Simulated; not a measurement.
# ZnCu₂SnS₄: zone-centre modes as displacements

ZnCu₂SnS₄, tetragonal, space group I4̄ (No. 82), a = 5.414 Å and c = 10.822 Å. Drawn are three of the zone-centre modes. The arrows give direction and relative size of each atom's displacement. Modes computed with r²SCAN by linear response (a plane-wave cutoff of 500 eV and 8 × 8 × 8 k-points), at the computed lattice constants.

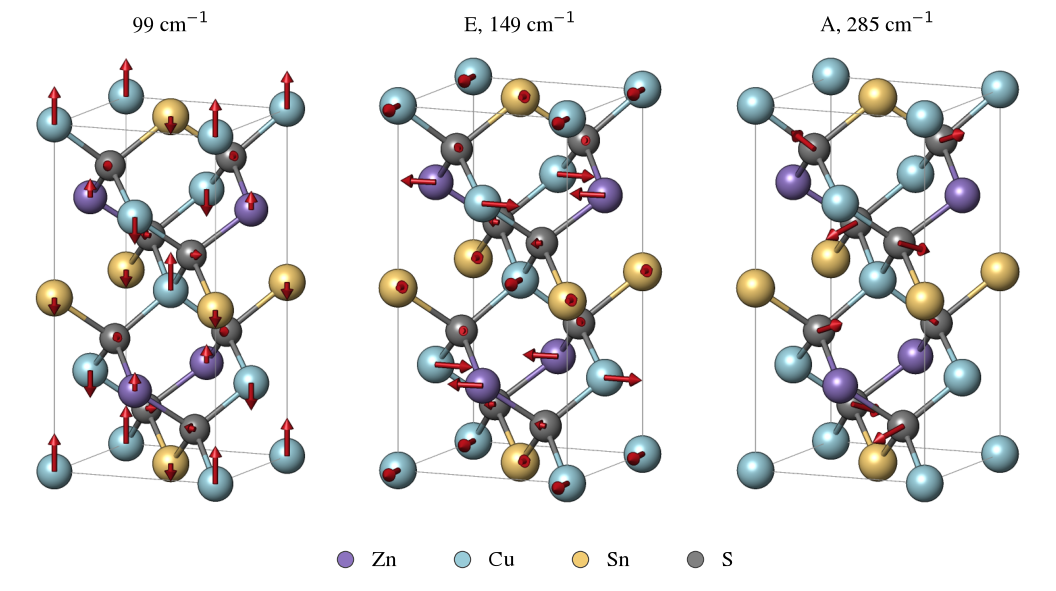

- The mode at 99 cm⁻¹: Cu has 63 % of the kinetic energy.
- The E mode at 149 cm⁻¹ is twofold, so the motion can also point elsewhere; in it Cu has 58 % of the kinetic energy.
- The A mode at 285 cm⁻¹: only S atoms move.

Run time: 2.3 min on 1 × NVIDIA GB200 (shared by up to 2 runs) with 16 threads of Arm Neoverse V2, shared host (DFPT phonons, r2SCAN, ZnCu2SnS4, 8 atoms, k-mesh 8×8×8, cutoff 500 eV).
